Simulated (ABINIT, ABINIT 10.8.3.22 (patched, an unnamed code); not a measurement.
# Ba2H3I (P-3m1): bands and cutoff in G0W0 with ABINIT

What does each rung of G0W0 on Ba2H3I (P-3m1) cost, and what does it buy?

Main program and level: ABINIT 10.8.3.22 (patched build); LDA and many-body steps on it, plane waves.

## 1. Set-up

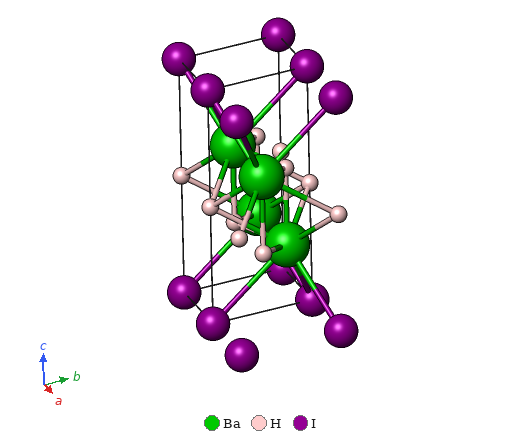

The starting structure, seen slightly off an axis (barium green, hydrogen pink, iodine purple). 2×1×1 cells are drawn. Bonds to atoms that aren't drawn are left out. Some periodic images of atoms are drawn too.

The cell and positions are those that the Materials Project relaxed with its own functionals (PBE, PBE+U or r2SCAN), kept fixed. Spin-orbit coupling is left out unless a step names it.

## 2. Empty states on the mesh, 3×3×1 mesh, 274 bands

This step: ABINIT 10.8.3.22 (patched build); DFT, LDA, plane waves, norm-conserving pseudopotentials.

The sums over transitions need many empty states on a uniform mesh; this step solves for them.

run.abi reads:

```
acell 3*1.0 Angstrom
rprim 
  4.536403231722 0.000000000020 0.000000000000
  -2.268201615878 3.928640440471 0.000000000000
  0.000000000000 0.000000000000 8.119554120000
ntypat 3
znucl 56 1 53
natom 6
typat 1 1 2 2 2 3
xred 
  0.666666666667 0.333333333333 0.684719380000
  0.333333333333 0.666666666667 0.315280620000
  0.666666666667 0.333333333333 0.356100520000
  0.333333333333 0.666666666667 0.643899480000
  0.000000000000 0.000000000000 0.500000000000
  0.000000000000 0.000000000000 0.000000000000
pp_dirpath "pseudos"
pseudos "Ba.upf, H.upf, I.upf"
ecut 31
ngkpt 3 3 1
nshiftk 1
shiftk 0 0 0
kptopt 1
chksymbreak 0
iscf -2
irdden 1
istwfk *1
nband 274
nbdbuf 24
tolwfr 1e-09
nstep 60
prtvol 0
indata_prefix "in"
outdata_prefix "out"
tmpdata_prefix "tmp"
```

The run is started by

```console
> abinit run.abi > log
```

Numbers of over 12 decimals in the logs are rounded to 6 here.

The program printed:

```text
.Version 10.8.3.22 of ABINIT. v10.8.2 released Aug 2026.

 Symmetries : space group P-3 m 1 (#164); Bravais hP (primitive hexag.)
[... echo of the input left out ...]
== DATASET  1 ==================================================================
-   mpi_nproc: 1, omp_nthreads: -1 (-1 if OMP is not activated)

--- !DatasetInfo
iteration_state: {dtset: 1, }
dimensions: {natom: 6, nkpt: 3, mband: 274, nsppol: 1, nspinor: 1, nspden: 1, mpw: 8061, }
cutoff_energies: {ecut:  31.0, pawecutdg:  -1.0, }
[...]
2.87053    2.87053    2.88681    2.88681    2.88685    2.89610    2.91121    2.91121
   2.92217    2.92217    2.92807    2.95177    2.95191    2.95536    2.95554    2.97424
   2.97477    3.00236
 prteigrs : prtvol=0 or 1, do not print more k-points.

== END DATASET(S) ==============================================================
================================================================================

 -outvars: echo values of variables after computation  --------
            nband         274
             nkpt           3
          spgroup         164
 [... the other variables as echoed above ...]

 Calculation completed.
```

Wall time 4 min (1 MPI rank of Arm Neoverse V2, shared host); peak memory 0.2 GiB.

Numbers from this step:

* gap: 2.309 eV
* k of the valence top: 0, 0, 0
* k of the conduction bottom: 0.3333, 0.3333, 0
* least direct gap: 2.472 eV
* k points computed: 3
* lowest point of the top converged band, above the valence top: 71.5978 eV

On this mesh the gap is 2.309 eV.

The density comes from a self-consistent run that is not shown.

## 3. Screening, 3×3×1 mesh, 44 bands, screening to 62.6 eV

The RPA dielectric matrix is built and inverted for each q.

This step: RPA screening on LDA, plane waves, norm-conserving pseudopotentials.

Edit run.abi of step 2 so:

```diff
@@ -24,10 +24,11 @@
 chksymbreak 0
-iscf -2
-irdden 1
 istwfk *1
-nband 274
-nbdbuf 24
-tolwfr 1e-09
-nstep 60
-prtvol 0
+occopt 1
+irdwfk 1
+optdriver 3
+nband 44
+ecuteps 2.3
+inclvkb 2
+awtr 1
+symchi 1
 indata_prefix "in"
```

The run is started by

```console
> abinit run.abi > log
```

The program printed:

```text
.Version 10.8.3.22 of ABINIT. v10.8.2 released Aug 2026.

 Symmetries : space group P-3 m 1 (#164); Bravais hP (primitive hexag.)
[... echo of the input left out ...]
== DATASET  1 ==================================================================
-   mpi_nproc: 1, omp_nthreads: -1 (-1 if OMP is not activated)

--- !DatasetInfo
iteration_state: {dtset: 1, }
dimensions: {natom: 6, nkpt: 3, mband: 44, nsppol: 1, nspinor: 1, nspden: 1, mpw: 8061, }
cutoff_energies: {ecut:  31.0, pawecutdg:  -1.0, }
electrons: {nelect:   3.00000000E+01, charge:   0.00000000E+00, occopt:   1.00000000E+00, tsmear:   1.00000000E-02, }

 SCREENING: Calculation of the susceptibility and dielectric matrices

 Based on a program developped by R.W. Godby, V. Olevano, G. Onida, and L. Reining.
 Incorporated in ABINIT by V. Olevano, G.-M. Rignanese, and M. Torrent.
.Using double precision arithmetic ; gwpc =  8

[... cell and pseudopotentials left out ...]
--------------------------------------------------------------------------------

 ==== K-mesh for the wavefunctions ====
 Number of points in the irreducible wedge :     3
[... list of points left out ...]
 Together with 12 symmetry operations and time-reversal symmetry
 yields     9 points in the full Brillouin Zone.

 ==== Q-mesh for the screening function ====
 Number of points in the irreducible wedge :     3
[... list of points left out ...]
 Together with 12 symmetry operations and time-reversal symmetry
 yields     9 points in the full Brillouin Zone.

 setmesh: FFT mesh size selected  =    24x   24x   50
          total number of points  =        28800

 vcoul_init : cutoff-mode = AUXILIARY_FUNCTION
 q-points for optical limit:   1
     1)      0.000010    0.000020    0.000030

- screening: taking advantage of time-reversal symmetry
- Maximum band index for partially occupied states nbvw = 15
- Remaining bands to be divided among processors   nbcw = 29
- Number of bands treated by each node ~29

 Number of electrons calculated from density =   30.0000; Expected =   30.0000
 average of density, n =  0.030721
 r_s =    1.9807
 omega_plasma =   16.9073 [eV]

 calculating chi0 at frequencies [eV] :
  1    0.000000E+00    0.000000E+00
  2    0.000000E+00    1.690732E+01

--------------------------------------------------------------------------------
  q-point number  1        q = ( 0.000000, 0.000000, 0.000000) [r.l.u.]
--------------------------------------------------------------------------------
[... chi0 elements left out ...]
 For q-point:  0.000010 0.000020 0.000030
  dielectric constant =   4.9287
  dielectric constant without local fields =   5.6280

  Average fulfillment of the sum rule on Im[epsilon] for q-point    1 :     54.74  [%]
[... wings left out ...]
  q-point number  2        q = ( 0.333333, 0.000000, 0.000000) [r.l.u.]
--------------------------------------------------------------------------------
[... chi0 elements left out ...]
  Average fulfillment of the sum rule on Im[epsilon] for q-point    2 :     64.65  [%]

 [... 1 further q-points ...]
```

The job ended after 9.2 s (1 MPI rank; peak memory 0.24 GiB).

Numbers from this step:

- ε∞ with local fields, on this mesh, along the program's q direction: 4.929
- the same without local fields: 5.628
- plasma frequency: 16.91 eV
- plane waves in the screening matrix: 149

Local fields lower ε∞ by 12 %. On a Γ-centred mesh this coarse the value itself is usually too large, while a short band sum pulls it down.

## 4. 44 bands, 62.6 eV

The self-energy is evaluated for the states that the input lists, and the levels follow from it, in one-shot runs by the linearised quasiparticle equation.

This step: G0W0 on LDA, plane waves, norm-conserving pseudopotentials.

Edit run.abi of step 3 so:

```diff
@@ -27,8 +27,17 @@
 irdwfk 1
-optdriver 3
+optdriver 4
 nband 44
+gwcalctyp 0
+ecutsigx 31
+symsigma 1
+nkptgw 2
+kptgw 
+  0.0000000000 0.0000000000 0.0000000000
+  0.3333333333 0.3333333333 0.0000000000
+bdgw 
+  14 18
+  14 17
 ecuteps 2.3
-inclvkb 2
-awtr 1
-symchi 1
+irdscr 1
+ppmodel 1
 indata_prefix "in"
```

The run is started by

```console
> abinit run.abi > log
```

The program printed:

```text
.Version 10.8.3.22 of ABINIT. v10.8.2 released Aug 2026.

 Symmetries : space group P-3 m 1 (#164); Bravais hP (primitive hexag.)
[... echo of the input left out ...]
== DATASET  1 ==================================================================
-   mpi_nproc: 1, omp_nthreads: -1 (-1 if OMP is not activated)

--- !DatasetInfo
iteration_state: {dtset: 1, }
dimensions: {natom: 6, nkpt: 3, mband: 44, nsppol: 1, nspinor: 1, nspden: 1, mpw: 8061, }
cutoff_energies: {ecut:  31.0, pawecutdg:  -1.0, }
electrons: {nelect:   3.00000000E+01, charge:   0.00000000E+00, occopt:   1.00000000E+00, tsmear:   1.00000000E-02, }

 SIGMA: Calculation of the GW corrections

 Based on a program developped by R.W. Godby, V. Olevano, G. Onida, and L. Reining.
 Incorporated in ABINIT by V. Olevano, G.-M. Rignanese, and M. Torrent.
.Using double precision arithmetic ; gwpc =  8

[... cell and pseudopotentials left out ...]
--------------------------------------------------------------------------------

 ==== K-mesh for the wavefunctions ====
 Number of points in the irreducible wedge :     3
[... list of points left out ...]
 Together with 12 symmetry operations and time-reversal symmetry
 yields     9 points in the full Brillouin Zone.

 ==== Q-mesh for screening function ====
 Number of points in the irreducible wedge :     3
[... list of points left out ...]
 Together with 12 symmetry operations and time-reversal symmetry
 yields     9 points in the full Brillouin Zone.

 vcoul_init : cutoff-mode = AUXILIARY_FUNCTION
 q-points for optical limit:   1
     1)      0.000010    0.000020    0.000030
 setmesh: FFT mesh size selected  =    40x   40x   80
          total number of points  =       128000

 Number of electrons calculated from density =   30.0000; Expected =   30.0000
 average of density, n =  0.030721
 r_s =    1.9807
 omega_plasma =   16.9073 [eV]

 === KS Band Gaps ===
  >>>> For spin  1
   Minimum direct gap =   2.4719 [eV], located at k-point      :   0.0000  0.0000  0.0000
   Fundamental gap    =   2.3089 [eV], Top of valence bands at :   0.0000  0.0000  0.0000
                                       Bottom of conduction at :   0.3333  0.3333  0.0000
 SIGMA fundamental parameters:
 PLASMON POLE MODEL  1
 number of plane-waves for SigmaX                 8055
 number of plane-waves for SigmaC and W            149
 number of plane-waves for wavefunctions          8055
 number of bands                                    44
 number of independent spin polarizations            1
 number of spinorial components                      1
 number of k-points in IBZ                           3
 number of q-points in IBZ                           3
 number of symmetry operations                      12
 number of k-points in BZ                            9
 number of q-points in BZ                            9
 number of frequencies for dSigma/dE                 9
 frequency step for dSigma/dE [eV]                0.25
 number of omega for Sigma on real axis              0
 max omega for Sigma on real axis  [eV]           0.00
 zcut for avoiding poles [eV]                     0.10

 EPSILON^-1 parameters (SCR file):
 dimension of the eps^-1 matrix on file            149
 dimension of the eps^-1 matrix used               149
 number of plane-waves for wavefunctions          8055
 number of bands                                    44
 number of q-points in IBZ                           3
 number of frequencies                               2
 number of real frequencies                          1
 number of imag frequencies                          1

 matrix elements of self-energy operator (all in [eV])

 Perturbative Calculation

--- !SelfEnergy_ee
iteration_state: {dtset: 1, }
kpoint     : [   0.000,    0.000,    0.000, ]
spin       : 1
KS_gap     :    2.472
QP_gap     :    3.982
Delta_QP_KS:    1.510
data: !SigmaeeData |
     Band     E0 <VxcDFT>   SigX SigC(E0)      Z dSigC/dE  Sig(E)    E-E0       E
       14   1.709 -10.744 -13.929   2.882   0.784  -0.276 -10.981  -0.237   1.472
       15   3.886 -10.469 -13.064   2.472   0.784  -0.275 -10.566  -0.097   3.790
       16   6.358  -8.401  -3.923  -2.777   0.831  -0.204  -6.988   1.413   7.771
       17   6.437  -9.533  -4.745  -2.712   0.826  -0.211  -7.818   1.715   8.152
       18   6.437  -9.533  -4.745  -2.712   0.826  -0.211  -7.818   1.715   8.152

--- !SelfEnergy_ee
iteration_state: {dtset: 1, }
kpoint     : [   0.333,    0.333,    0.000, ]
spin       : 1
KS_gap     :    4.127
QP_gap     :    5.916
Delta_QP_KS:    1.789
data: !SigmaeeData |
     Band     E0 <VxcDFT>   SigX SigC(E0)      Z dSigC/dE  Sig(E)    E-E0       E
       14   2.068 -10.852 -14.136   2.949   0.780  -0.283 -11.113  -0.261   1.807
       15   2.068 -10.852 -14.136   2.949   0.780  -0.283 -11.113  -0.261   1.807
       16   6.195  -8.824  -4.202  -2.773   0.827  -0.210  -7.296   1.528   7.723
       17   6.195  -8.824  -4.202  -2.773   0.827  -0.210  -7.296   1.528   7.723

== END DATASET(S) ==============================================================
================================================================================

 -outvars: echo values of variables after computation  --------
           etotal      0.0000000000E+00
            nband          44
             nkpt           3
          spgroup         164
 [... the other variables as echoed above ...]

 Calculation completed.
```

Wall time 4.5 s (1 MPI rank); peak memory 0.22 GiB.

Numbers from this step:

```yaml
g0w0_gap_on_the_points_computed: 3.933 eV
starting_gap_on_the_mesh: 2.309 eV
k_of_the_valence_top: 0, 0, 0
k_of_the_conduction_bottom: 0.3333, 0.3333, 0
z_at_the_valence_top: 0.784
z_at_the_conduction_bottom: 0.827
least_direct_g0w0_gap_on_the_computed_points: 3.981 eV
```

The gap on the mesh goes from 2.31 eV to 3.93 eV, a correction of +1.62 eV.

## 5. Screening, 3×3×1 mesh, 110 bands, screening to 114.3 eV

This step: RPA screening on LDA, plane waves, norm-conserving pseudopotentials.

Edit run.abi of step 4 so:

```diff
@@ -27,17 +27,8 @@
 irdwfk 1
-optdriver 4
-nband 44
-gwcalctyp 0
-ecutsigx 31
-symsigma 1
-nkptgw 2
-kptgw 
-  0.0000000000 0.0000000000 0.0000000000
-  0.3333333333 0.3333333333 0.0000000000
-bdgw 
-  14 18
-  14 17
-ecuteps 2.3
-irdscr 1
-ppmodel 1
+optdriver 3
+nband 110
+ecuteps 4.2
+inclvkb 2
+awtr 1
+symchi 1
 indata_prefix "in"
```

The run is started by

```console
> abinit run.abi > log
```

The program printed:

```text
.Version 10.8.3.22 of ABINIT. v10.8.2 released Aug 2026.

 Symmetries : space group P-3 m 1 (#164); Bravais hP (primitive hexag.)
[... echo of the input left out ...]
== DATASET  1 ==================================================================
-   mpi_nproc: 1, omp_nthreads: -1 (-1 if OMP is not activated)

--- !DatasetInfo
iteration_state: {dtset: 1, }
dimensions: {natom: 6, nkpt: 3, mband: 110, nsppol: 1, nspinor: 1, nspden: 1, mpw: 8061, }
cutoff_energies: {ecut:  31.0, pawecutdg:  -1.0, }
electrons: {nelect:   3.00000000E+01, charge:   0.00000000E+00, occopt:   1.00000000E+00, tsmear:   1.00000000E-02, }

 SCREENING: Calculation of the susceptibility and dielectric matrices

 Based on a program developped by R.W. Godby, V. Olevano, G. Onida, and L. Reining.
 Incorporated in ABINIT by V. Olevano, G.-M. Rignanese, and M. Torrent.
.Using double precision arithmetic ; gwpc =  8

[... cell and pseudopotentials left out ...]
--------------------------------------------------------------------------------

 ==== K-mesh for the wavefunctions ====
 Number of points in the irreducible wedge :     3
[... list of points left out ...]
 Together with 12 symmetry operations and time-reversal symmetry
 yields     9 points in the full Brillouin Zone.

 ==== Q-mesh for the screening function ====
 Number of points in the irreducible wedge :     3
[... list of points left out ...]
 Together with 12 symmetry operations and time-reversal symmetry
 yields     9 points in the full Brillouin Zone.

 setmesh: FFT mesh size selected  =    25x   25x   54
          total number of points  =        33750

 vcoul_init : cutoff-mode = AUXILIARY_FUNCTION
 q-points for optical limit:   1
     1)      0.000010    0.000020    0.000030

- screening: taking advantage of time-reversal symmetry
- Maximum band index for partially occupied states nbvw = 15
- Remaining bands to be divided among processors   nbcw = 95
- Number of bands treated by each node ~95

 Number of electrons calculated from density =   30.0000; Expected =   30.0000
 average of density, n =  0.030721
 r_s =    1.9807
 omega_plasma =   16.9073 [eV]

 calculating chi0 at frequencies [eV] :
  1    0.000000E+00    0.000000E+00
  2    0.000000E+00    1.690732E+01

--------------------------------------------------------------------------------
  q-point number  1        q = ( 0.000000, 0.000000, 0.000000) [r.l.u.]
--------------------------------------------------------------------------------
[... chi0 elements left out ...]
 For q-point:  0.000010 0.000020 0.000030
  dielectric constant =   4.9507
  dielectric constant without local fields =   5.6624

  Average fulfillment of the sum rule on Im[epsilon] for q-point    1 :     84.30  [%]
[... wings left out ...]
  q-point number  2        q = ( 0.333333, 0.000000, 0.000000) [r.l.u.]
--------------------------------------------------------------------------------
[... chi0 elements left out ...]
  Average fulfillment of the sum rule on Im[epsilon] for q-point    2 :     88.95  [%]

 [... 1 further q-points ...]
```

It took 29 s on 1 MPI rank; peak memory 0.33 GiB.

Numbers from this step:

```yaml
eps_infinity_with_local_fields_on_this_mesh_along_the_program_s_q_direction: 4.951
the_same_without_local_fields: 5.662
plasma_frequency: 16.91 eV
plane_waves_in_the_screening_matrix: 387
```

[end of part 1 of 2]

[Paths, hosts, dates, memory and timing lines, banners, echoed tables and standing remarks are left out of the program output.]

[Logs are printed without paths, hosts, clocks, repeated set-up lines and the standing remarks that a program may print on its own settings, such as how far it seeks lower states.]

[Runs of the session that timed out or met a known fault of the program may be left out.]

[Hosts, paths, dates, database ids (printed as entryN), source tags and the programs' standing remarks are cut or masked in the printed files.]

[G0W0 gaps are taken among the corrected bands and points alone; a level outside them can change the order at an edge.]

[Where the unnamed code stands beside ABINIT at settings called matched, ABINIT's density can come from a denser mesh and the files from another edition; pairs whose starting gaps differed by over 0.03 eV were left out, so agreement reads better than it is.]
